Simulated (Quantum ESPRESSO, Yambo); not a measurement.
LiF (Griceite), treated twice.

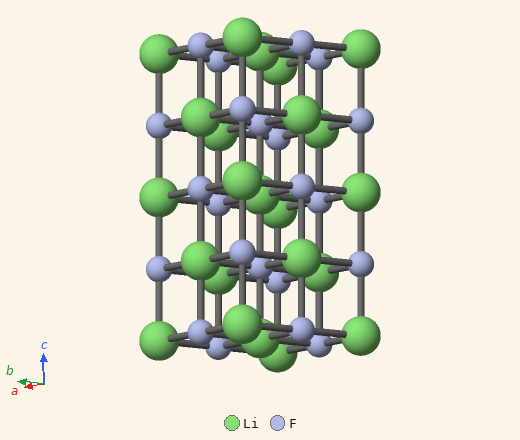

The structure (lithium green, fluorine light blue). 1×1×2 conventional cells are drawn. Some periodic images of atoms are drawn too.

```
Li F
1.0
     0.00000    2.01400    2.01400
     2.01400    0.00000    2.01400
     2.01400    2.01400    0.00000
Li F
1 1
Direct
  0.00000 0.00000 0.00000
  0.50000 0.50000 0.50000
```

The cell and positions come from the Crystallography Open Database and are kept as given unless a step says otherwise.

The first (Yambo, G0W0 on PBE, norm-conserving files, 8×8×8 mesh, 83 bands, screening to 231.3 eV, Godby-Needs plasmon pole) moved the gap on the mesh from 9.11 eV to 13.34 eV.

Question: What gap does the second give (Yambo, G0W0 on PBE, norm-conserving files, 8×8×8 mesh, 197 bands, screening to 353.7 eV, Godby-Needs plasmon pole)?

13.47 eV, that is +0.13 eV from the first. More bands and a higher cutoff deepen the correlation part, unequally for the two edges.

In the G0W0 run levels were corrected at 1 k point alone, so a gap called «on the mesh» is the least over those, and an edge elsewhere would be missed.

Wall times in the study that this comes from, which may hold more runs than are used here (PBE, LiF, 2 atoms, k-mesh 8×8×8, cutoff 72 Ry), all on 4 MPI ranks of Arm Neoverse V1, shared host:

| program | run | bands | wall time |
| --- | --- | --- | --- |
| Quantum ESPRESSO's pw.x | SCF | – | 2.1 s |
| Quantum ESPRESSO's pw.x | states at fixed density | 197 | 20 s |

Each time is that of one step. Some steps read the files of earlier runs, which need not all be listed here.

[Paths, hosts, dates, memory and timing lines, banners, echoed tables and standing remarks are left out of the program output.]

[Logs are printed without paths, hosts, clocks, repeated set-up lines and the standing remarks that a program may print on its own settings, such as how far it seeks lower states.]

[Runs of the session that timed out or met a known fault of the program may be left out.]

[Hosts, paths, dates, database ids (printed as entryN), source tags and the programs' standing remarks are cut or masked in the printed files.]

[This study's Quantum ESPRESSO runs used version 7.5.]
